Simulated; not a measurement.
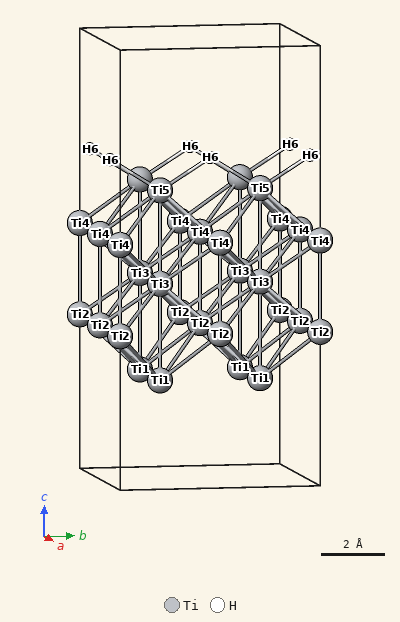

The input geometry (ball-and-stick view of the 2 × 2 repeat of the cell, with the vacuum cut short, seen slightly off an axis; atoms are numbered from 1 in the order of the input). An atom can appear more than once, as a periodic image.

**Geometry relaxation of Ti$_{5}$H (part 1 of 2)**

- system: Ti$_{5}$H (slab, 6 atoms in the cell)
- method: DFT r2SCAN, scalar-relativistic, plane waves, PAW, no spin polarisation

The structure derives from an entry of the Crystallography Open Database. The input holds or restrains some coordinates. Forces given for the steps count only the free coordinates. It belongs to a series of runs on one base structure; here: H over the place (0/6, 3/6) of the surface cell, its height relaxed. Figures and captions count atoms from 1; the log counts them from 0 in places.

### Log
```
Engine: dft, x86_64-unknown-linux-gnu
Pseudopotentials: kind: paw
Pseudopotential: Ti, paw, valence charge 12, recommended cutoff 500 eV (meta_gga), Ti.paw
Pseudopotential: H, paw, valence charge 1, recommended cutoff 500 eV (meta_gga), H.paw
Functional definition: r2SCAN
  parameter k0 = 0.174
  parameter k1 = 0.065
  parameter a1 = 4.9479
  exchange = r2scan_x(k0 = k0, k1 = k1, a1 = a1)
  correlation = r2scan_c
Crystal: 6 atoms, lattice volume = 269.678 Å³
Basis set: ecut = 500 eV, 6809 PW (Γ), exchange–correlation on 96×96×768 points (64 copies of the dense FFT grid, shifted against one another)
Bands: 37, of which v1, the nominal top of the filled ones, is band 31 counted from 1 (30 counted from 0)
Symmetry: 4 space group operations
Space group: Pmm2 (ITA 25), of the structure as read, at distance tolerance 6.5e-5 Å
k-points: 25 of 81
Non-local potential: Ti, projectors of the file, l = 0: 3, l = 1: 2, l = 2: 3, l = 3: 1
Non-local potential: H, projectors of the file, l = 0: 2, l = 1: 1
PAW form: soft (Blöchl's): semilocal exchange-correlation on the pseudo side does not see the compensation charge
PAW frozen core: Ti, regenerated for the run's functional (the file was generated under x = pbe(κ = 0.804, μ = 0.2195149727645171), c = pbe(β = 0.06672455060314922))
PAW one-centre angular grid: Ti, 590 points (default); XC on 160 Gauss nodes
PAW one-centre angular grid: H, 302 points (default); XC on 160 Gauss nodes
Initial density: superposition of atomic densities (neutral atoms: chi_scale 0, normalization atom), corrected by the library's trained network
Initial wavefunctions: pseudopotential atomic-orbital guess
Functional: x = r2scan, c = r2scan; τ floored in thin density (d = 2e-4 eV/Å³)
SCF iter   1: F=—  HF=-12535.164648 eV  |F-HF|=—  |Δ(HF+E_count)|=         —  Δρ=1.20e-2  dr2=1.78e0  dr2_τ=6.48e-2  ethr=1.77e-3  p=-0.047 e·Å  D=-3.18e-2 V/Å  ΔV_dip=0.81 eV  dr2_dipole=4.42e-1  V_vac-E_F(+/−)=4.15/3.34 eV  ⟨swp⟩=8.9  Hψ=4378  notcnv=0
efield: sawtooth ramp at fractional position 0.9527 (placed from the atoms, in the widest stretch of the axis that holds none; the zero of the levels goes with the place), width 0.0400; the density the first Hamiltonian is built on has a dipole p = -0.047 e·Å; the dipole correction subtracts the counter field D = -3.18e-2 V/Å, which shifts the + side's vacuum level by +0.81 eV against the − side's; the planar-averaged density in the ramp window peaks in size at 1.3e-5 e/Å³
preconditioner: auto → LDOS  [metal: Δε(μ)=0.014 eV  Ē_g=2.617 eV  σ=0.100 eV  W_gap=0.08  n_scr=44 (ndim 8)  ℏωp=10.4 eV  f_vac=0.605  D(μ)=8.63/eV (n_scr^D=62)  β→1.0]
SCF iter   2: F=—  HF=-12535.261229 eV  |F-HF|=—  |Δ(HF+E_count)|=   9.66e-2  Δρ=8.30e-3  dr2=5.63e-1  dr2_τ=2.34e-2  ethr=1.77e-3  p=-0.065 e·Å  D=-4.33e-2 V/Å  ΔV_dip=1.10 eV  dr2_dipole=9.36e-2  V_vac-E_F(+/−)=4.25/3.15 eV  ⟨swp⟩=3.3  Hψ=2027  notcnv=0  defer=19
SCF iter   3: F=—  HF=-12535.238188 eV  |F-HF|=—  |Δ(HF+E_count)|=   2.30e-2  Δρ=2.12e-3  dr2=2.13e-2  dr2_τ=4.71e-4  ethr=9.22e-4  p=-0.059 e·Å  D=-3.95e-2 V/Å  ΔV_dip=1.01 eV  dr2_dipole=3.72e-3  V_vac-E_F(+/−)=4.23/3.22 eV  ⟨swp⟩=2.3  Hψ=1262  notcnv=0  defer=19
SCF iter   4: F=—  HF=-12535.236657 eV  |F-HF|=—  |Δ(HF+E_count)|=   1.53e-3  Δρ=7.61e-4  dr2=4.42e-3  dr2_τ=1.78e-4  ethr=3.50e-5  p=-0.061 e·Å  D=-4.11e-2 V/Å  ΔV_dip=1.05 eV  dr2_dipole=8.93e-5  V_vac-E_F(+/−)=4.26/3.21 eV  ⟨swp⟩=3.3  Hψ=1688  notcnv=0  defer=19
SCF iter   5: F=—  HF=-12535.236759 eV  |F-HF|=—  |Δ(HF+E_count)|=   1.03e-4  Δρ=2.45e-4  dr2=4.40e-4  dr2_τ=1.18e-5  ethr=7.25e-6  p=-0.062 e·Å  D=-4.15e-2 V/Å  ΔV_dip=1.06 eV  dr2_dipole=2.34e-5  V_vac-E_F(+/−)=4.28/3.22 eV  ⟨swp⟩=2.0  Hψ=1068  notcnv=0  defer=19
SCF iter   6: F=—  HF=-12535.236754 eV  |F-HF|=—  |Δ(HF+E_count)|=   4.84e-6  Δρ=7.36e-5  dr2=4.24e-5  dr2_τ=9.15e-7  ethr=7.21e-7  p=-0.062 e·Å  D=-4.17e-2 V/Å  ΔV_dip=1.06 eV  dr2_dipole=6.98e-7  V_vac-E_F(+/−)=4.28/3.22 eV  ⟨swp⟩=2.0  Hψ=1172  notcnv=0  defer=19
SCF iter   7: F=—  HF=-12535.236758 eV  |F-HF|=—  |Δ(HF+E_count)|=   4.03e-6  Δρ=4.19e-5  dr2=1.22e-5  dr2_τ=1.49e-7  ethr=1.64e-8  p=-0.063 e·Å  D=-4.19e-2 V/Å  ΔV_dip=1.07 eV  dr2_dipole=3.98e-7  V_vac-E_F(+/−)=4.29/3.22 eV  ⟨swp⟩=19.6  Hψ=9581  notcnv=0
SCF iter   8: F=-12535.236757 eV  HF=-12535.236758 eV  |F-HF|=1.09e-6  |Δ(HF+E_count)|=   2.80e-7  Δρ=1.28e-5  dr2=1.60e-6  dr2_τ=3.37e-8  ethr=1.64e-8  p=-0.063 e·Å  D=-4.20e-2 V/Å  ΔV_dip=1.07 eV  dr2_dipole=3.48e-8  V_vac-E_F(+/−)=4.29/3.22 eV  ⟨swp⟩=14.0  Hψ=8514  notcnv=0
SCF 1 converged in 8 iterations: F = -12535.236757 eV  dr2 = 1.60e-6
  greatest PAW one-centre occupation: 1.001 electrons in one spin orbital (limit 2), on the Ti atom at site 4 (counted from 0), in its partial waves of l = 1
relax step   1: F+E_penalty+E_count = -12535.23675709 eV  Δ(F+E_penalty+E_count) = +0.000e0 eV  max|allowed force component| = 2.898e-1 eV/Å  Δτ_max = 0.0000 Å  (8 SCF iters, dr2 threshold 1.00e-5 eV, accepted)
Initial density: handed on by an earlier stage of this run
Initial wavefunctions: those handed on with the density
iter 1 solved again at ethr=1.23e-4 eV; its pass at ethr=3.10e-3 eV (dr2=7.51e-2 eV) is discarded
SCF iter   1: F=—  HF=-12535.269842 eV  |F-HF|=—  |Δ(HF+E_count)|=         —  Δρ=4.38e-3  dr2=7.98e-2  dr2_τ=2.57e-3  ethr=1.23e-4  p=-0.063 e·Å  D=-4.20e-2 V/Å  ΔV_dip=1.07 eV  dr2_dipole=1.33e-4  V_vac-E_F(+/−)=4.29/3.22 eV  ⟨swp⟩=1.7  Hψ=2827  notcnv=0  defer=12
efield: sawtooth ramp at fractional position 0.9527 (handed on by an earlier solve), width 0.0400; the density the first Hamiltonian is built on has a dipole p = -0.063 e·Å; the dipole correction subtracts the counter field D = -4.20e-2 V/Å, which shifts the + side's vacuum level by +1.07 eV against the − side's; the planar-averaged density in the ramp window peaks in size at 1.4e-6 e/Å³
preconditioner: auto → LDOS  [metal: Δε(μ)=0.003 eV  Ē_g=2.553 eV  σ=0.100 eV  W_gap=0.02  n_scr=44 (ndim 8)  ℏωp=10.4 eV  f_vac=0.606  D(μ)=9.05/eV (n_scr^D=72)  β→1.0]
SCF iter   2: F=—  HF=-12535.258906 eV  |F-HF|=—  |Δ(HF+E_count)|=   1.09e-2  Δρ=1.27e-3  dr2=1.63e-2  dr2_τ=5.56e-4  ethr=1.23e-4  p=-0.045 e·Å  D=-3.04e-2 V/Å  ΔV_dip=0.77 eV  dr2_dipole=5.59e-3  V_vac-E_F(+/−)=3.99/3.22 eV  ⟨swp⟩=2.2  Hψ=1285  notcnv=0  defer=12
SCF iter   3: F=—  HF=-12535.260371 eV  |F-HF|=—  |Δ(HF+E_count)|=   1.47e-3  Δρ=8.01e-4  dr2=4.45e-3  dr2_τ=8.18e-5  ethr=2.67e-5  p=-0.040 e·Å  D=-2.68e-2 V/Å  ΔV_dip=0.68 eV  dr2_dipole=1.10e-4  V_vac-E_F(+/−)=3.90/3.22 eV  ⟨swp⟩=2.0  Hψ=1187  notcnv=0  defer=12
SCF iter   4: F=—  HF=-12535.260264 eV  |F-HF|=—  |Δ(HF+E_count)|=   1.08e-4  Δρ=2.54e-4  dr2=7.23e-4  dr2_τ=2.08e-5  ethr=7.30e-6  p=-0.036 e·Å  D=-2.44e-2 V/Å  ΔV_dip=0.62 eV  dr2_dipole=2.29e-5  V_vac-E_F(+/−)=3.84/3.22 eV  ⟨swp⟩=2.0  Hψ=1184  notcnv=0  defer=15
SCF iter   5: F=—  HF=-12535.260282 eV  |F-HF|=—  |Δ(HF+E_count)|=   1.86e-5  Δρ=1.78e-4  dr2=2.47e-4  dr2_τ=6.45e-6  ethr=1.18e-6  p=-0.035 e·Å  D=-2.33e-2 V/Å  ΔV_dip=0.59 eV  dr2_dipole=1.19e-5  V_vac-E_F(+/−)=3.82/3.22 eV  ⟨swp⟩=2.1  Hψ=1185  notcnv=0  defer=15
SCF iter   6: F=—  HF=-12535.260277 eV  |F-HF|=—  |Δ(HF+E_count)|=   5.71e-6  Δρ=4.50e-5  dr2=2.27e-5  dr2_τ=2.76e-7  ethr=4.06e-7  p=-0.034 e·Å  D=-2.28e-2 V/Å  ΔV_dip=0.58 eV  dr2_dipole=2.89e-6  V_vac-E_F(+/−)=3.80/3.22 eV  ⟨swp⟩=2.0  Hψ=1125  notcnv=0  defer=15
SCF iter   7: F=-12535.260275 eV  HF=-12535.260277 eV  |F-HF|=1.31e-6  |Δ(HF+E_count)|=   2.61e-8  Δρ=1.39e-5  dr2=1.58e-6  dr2_τ=3.68e-8  ethr=8.61e-9  p=-0.034 e·Å  D=-2.26e-2 V/Å  ΔV_dip=0.58 eV  dr2_dipole=1.38e-7  V_vac-E_F(+/−)=3.80/3.22 eV  ⟨swp⟩=18.4  Hψ=9111  notcnv=0
SCF 2 converged in 7 iterations: F = -12535.260275 eV  dr2 = 1.58e-6
relax step   2: F+E_penalty+E_count = -12535.26027542 eV  Δ(F+E_penalty+E_count) = -2.352e-2 eV  max|allowed force component| = 7.093e-2 eV/Å  Δτ_max = 0.1292 Å  (7 SCF iters, dr2 threshold 5.25e-6 eV, accepted)
SCF iter   1: F=—  HF=-12535.262688 eV  |F-HF|=—  |Δ(HF+E_count)|=         —  Δρ=1.34e-3  dr2=7.89e-3  dr2_τ=2.41e-4  ethr=1.11e-4  p=-0.034 e·Å  D=-2.26e-2 V/Å  ΔV_dip=0.58 eV  dr2_dipole=1.01e-4  V_vac-E_F(+/−)=3.80/3.22 eV  ⟨swp⟩=2.0  Hψ=1661  notcnv=0  defer=5
efield: sawtooth ramp at fractional position 0.9527 (handed on by an earlier solve), width 0.0400; the density the first Hamiltonian is built on has a dipole p = -0.034 e·Å; the dipole correction subtracts the counter field D = -2.26e-2 V/Å, which shifts the + side's vacuum level by +0.58 eV against the − side's; the planar-averaged density in the ramp window peaks in size at 1.1e-6 e/Å³
preconditioner: auto → LDOS  [metal: Δε(μ)=0.010 eV  Ē_g=2.563 eV  σ=0.100 eV  W_gap=0.06  n_scr=44 (ndim 8)  ℏωp=10.4 eV  f_vac=0.607  D(μ)=9.04/eV (n_scr^D=70)  β→1.0]
SCF iter   2: F=—  HF=-12535.261485 eV  |F-HF|=—  |Δ(HF+E_count)|=   1.20e-3  Δρ=3.93e-4  dr2=1.37e-3  dr2_τ=5.50e-5  ethr=1.29e-5  p=-0.030 e·Å  D=-2.01e-2 V/Å  ΔV_dip=0.51 eV  dr2_dipole=4.41e-4  V_vac-E_F(+/−)=3.73/3.22 eV  ⟨swp⟩=2.0  Hψ=1376  notcnv=0  defer=5
SCF iter   3: F=—  HF=-12535.261630 eV  |F-HF|=—  |Δ(HF+E_count)|=   1.45e-4  Δρ=2.22e-4  dr2=3.38e-4  dr2_τ=5.49e-6  ethr=2.25e-6  p=-0.029 e·Å  D=-1.92e-2 V/Å  ΔV_dip=0.49 eV  dr2_dipole=6.77e-6  V_vac-E_F(+/−)=3.71/3.22 eV  ⟨swp⟩=2.0  Hψ=1161  notcnv=0  defer=5
SCF iter   4: F=—  HF=-12535.261618 eV  |F-HF|=—  |Δ(HF+E_count)|=   1.13e-5  Δρ=9.22e-5  dr2=7.67e-5  dr2_τ=2.00e-6  ethr=5.54e-7  p=-0.028 e·Å  D=-1.86e-2 V/Å  ΔV_dip=0.47 eV  dr2_dipole=1.96e-6  V_vac-E_F(+/−)=3.70/3.22 eV  ⟨swp⟩=2.0  Hψ=1174  notcnv=0  defer=5
SCF iter   5: F=—  HF=-12535.261737 eV  |F-HF|=—  |Δ(HF+E_count)|=   1.19e-4  Δρ=4.72e-5  dr2=1.67e-5  dr2_τ=4.33e-7  ethr=1.26e-7  p=-0.027 e·Å  D=-1.83e-2 V/Å  ΔV_dip=0.47 eV  dr2_dipole=7.01e-7  V_vac-E_F(+/−)=3.69/3.22 eV  ⟨swp⟩=2.0  Hψ=1179  notcnv=0  defer=5
SCF iter   6: F=—  HF=-12535.261737 eV  |F-HF|=—  |Δ(HF+E_count)|=   1.41e-7  Δρ=1.42e-5  dr2=2.09e-6  dr2_τ=2.71e-8  ethr=2.74e-8  p=-0.027 e·Å  D=-1.81e-2 V/Å  ΔV_dip=0.46 eV  dr2_dipole=1.96e-7  V_vac-E_F(+/−)=3.68/3.22 eV  ⟨swp⟩=2.0  Hψ=1170  notcnv=0  defer=5
SCF iter   7: F=—  HF=-12535.261737 eV  |F-HF|=—  |Δ(HF+E_count)|=   8.08e-8  Δρ=4.52e-6  dr2=1.75e-7  dr2_τ=4.77e-9  ethr=3.42e-9  p=-0.027 e·Å  D=-1.80e-2 V/Å  ΔV_dip=0.46 eV  dr2_dipole=2.23e-8  V_vac-E_F(+/−)=3.68/3.22 eV  ⟨swp⟩=2.0  Hψ=1176  notcnv=0  defer=5
SCF iter   8: F=-12535.261737 eV  HF=-12535.261737 eV  |F-HF|=6.78e-9  |Δ(HF+E_count)|=   6.95e-9  Δρ=1.32e-6  dr2=9.08e-9  dr2_τ=2.49e-10  ethr=1.64e-10  p=-0.027 e·Å  D=-1.80e-2 V/Å  ΔV_dip=0.46 eV  dr2_dipole=3.85e-10  V_vac-E_F(+/−)=3.68/3.22 eV  ⟨swp⟩=14.9  Hψ=6684  notcnv=0
SCF 3 converged in 8 iterations: F = -12535.261737 eV  dr2 = 9.08e-9
relax step   3: F+E_penalty+E_count = -12535.26173673 eV  Δ(F+E_penalty+E_count) = -1.461e-3 eV  max|allowed force component| = 7.484e-3 eV/Å  Δτ_max = 0.0376 Å  (8 SCF iters, accepted)
iter 1 solved again at ethr=1.48e-11 eV; its pass at ethr=3.10e-3 eV (dr2=9.03e-9 eV) is discarded
SCF iter   1: F=—  HF=-12535.261737 eV  |F-HF|=—  |Δ(HF+E_count)|=         —  Δρ=1.31e-6  dr2=9.08e-9  dr2_τ=2.49e-10  ethr=1.48e-11  p=-0.027 e·Å  D=-1.80e-2 V/Å  ΔV_dip=0.46 eV  dr2_dipole=3.86e-10  V_vac-E_F(+/−)=3.68/3.22 eV  ⟨swp⟩=1.0  Hψ=4130  notcnv=0
efield: sawtooth ramp at fractional position 0.9527 (kept from the solve that this one continues, or follows in the run), width 0.0400; the density the first Hamiltonian is built on has a dipole p = -0.027 e·Å; the dipole correction subtracts the counter field D = -1.80e-2 V/Å, which shifts the + side's vacuum level by +0.46 eV against the − side's; the planar-averaged density in the ramp window peaks in size at 8.8e-7 e/Å³
preconditioner: auto → LDOS  [metal: Δε(μ)=0.007 eV  Ē_g=2.564 eV  σ=0.100 eV  W_gap=0.04  n_scr=44 (ndim 8)  ℏωp=10.4 eV  f_vac=0.608  D(μ)=9.05/eV (n_scr^D=72)  β→1.0]
SCF iter   2: F=-12535.261737 eV  HF=-12535.261737 eV  |F-HF|=6.68e-10  |Δ(HF+E_count)|=   1.31e-8  Δρ=7.23e-7  dr2=2.52e-9  dr2_τ=1.73e-10  ethr=1.48e-11  p=-0.027 e·Å  D=-1.80e-2 V/Å  ΔV_dip=0.46 eV  dr2_dipole=2.36e-11  V_vac-E_F(+/−)=3.68/3.22 eV  ⟨swp⟩=9.3  Hψ=5442  notcnv=0
SCF 4 converged in 2 iterations: F = -12535.261737 eV  dr2 = 2.52e-9
```

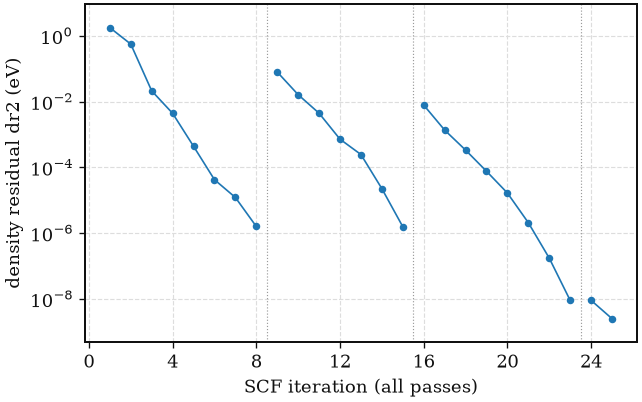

Convergence of the self-consistent field: density residual dr2 against the SCF iteration. Dotted lines part the SCF passes that the log prints in full.

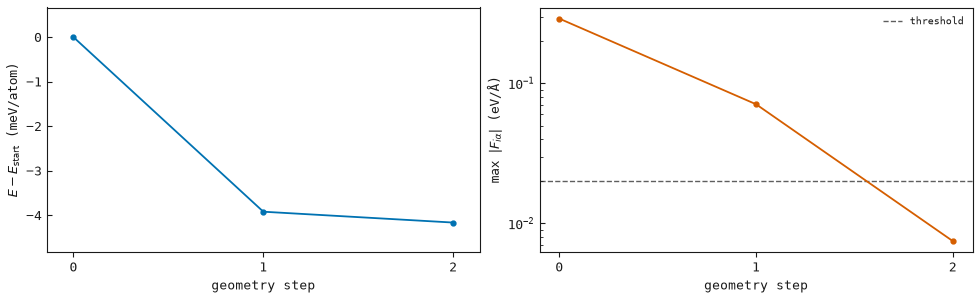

Progress of the restrained relaxation, step by step (the first geometry is step 0 here and step 1 in the log).

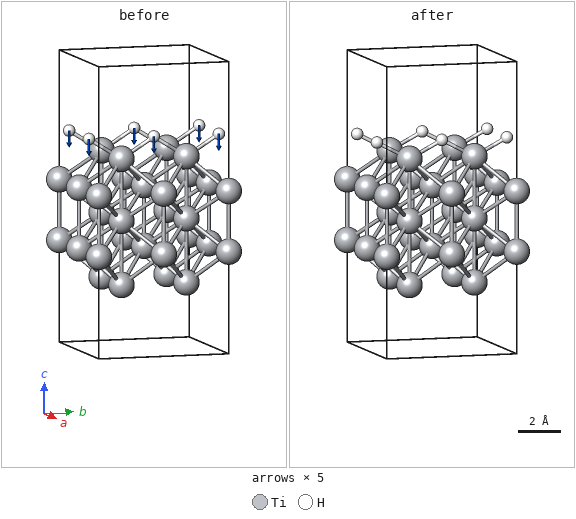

Before (left) and after (right) the restrained relaxation, at one scale (ball-and-stick view of the 2 × 2 repeat of the cell, with the vacuum cut short, seen slightly off an axis). The blue arrows give the displacements, magnified 5 times. The energy falls by 4.2 meV per atom in 2 geometry steps. The largest force component goes from 0.29 to 0.0075 eV/Å. The largest move is that of H6, 0.17 Å. Ti stays in place. The cell stays as it was. Among the contacts that change: Ti5–H6 1.919 → 1.836 Å. Among the angles that change: Ti5–H6–Ti5 115.8° → 124.6°. (Atoms are counted from 1 in the order of the input.)

The r2SCAN relaxation behind this (6 atoms in its input) took 36 s of wall time on 2 threads of AMD EPYC 9R45 (Zen 5), with a peak memory of 1.1 GiB. Command: `dft run input.yaml --threads 2 --pin off --max-ram 5120MiB --backend cpu --events-out ev --progress --plain --runs-dir out`. The host was shared, so the time is rough. The program was a development build.
